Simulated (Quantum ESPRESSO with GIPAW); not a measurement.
# ¹⁹F powder pattern of YF₃ at rest

Waimirite-(Y) (YF₃) in the orthorhombic space group Pnma. GIPAW with PBEsol, as programmed for Quantum ESPRESSO, gave the shielding tensors, after the atoms had been relaxed in the given cell. Shifts (zero: CFCl₃) follow from the shieldings by a line fitted to 12 measured values of other solids, which scatter about it by 6.8 ppm. The plot shows what one of the F sites, F(2), would give in a powder that doesn't spin, from the shielding tensor alone; couplings to other nuclei are left out, and 2.6 ppm of broadening is added. The tensor is scaled by the slope of the line, as the shift is.

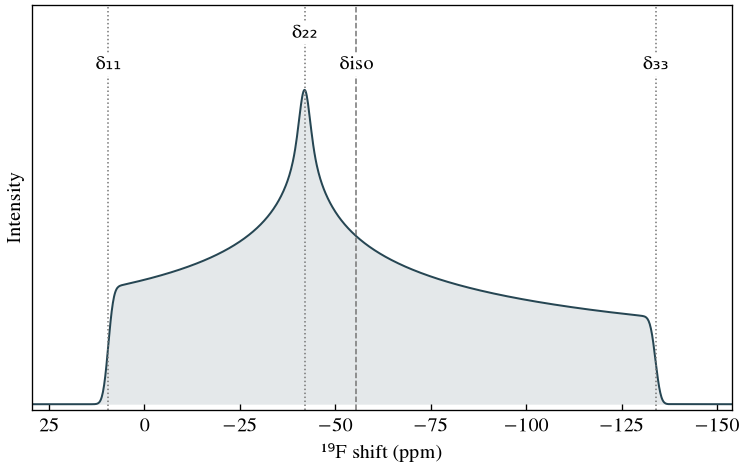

F(2) has three Y at 2.28 to 2.54 Å. The pattern begins at δ₁₁ = 9.4 ppm, peaks at δ₂₂ = −42.0 ppm and ends at δ₃₃ = −133.9 ppm: the shifts with the field along each of the tensor's own axes. The span is 143.3 ppm and the skew 0.28. Fast spinning at the magic angle would gather all this into one line at the mean, −55.5 ppm.

Values given without a source come from calculations.

Measured cost of this study's runs, whether or not they are used above (PBEsol, YF3, 16 atoms, k-mesh 2×2×3, cutoff 55 Ry), all on 4 MPI ranks of Arm Neoverse V1, shared host:

| program | run | wall time |
| --- | --- | --- |
| Quantum ESPRESSO | SCF | 44 s |
| Quantum ESPRESSO's gipaw.x | NMR shieldings | 2.5 min |

Each time is that of one step. Some steps read the files of earlier runs, which need not all be listed here.

[This study's Quantum ESPRESSO runs used a patched development version (8.0dev).]
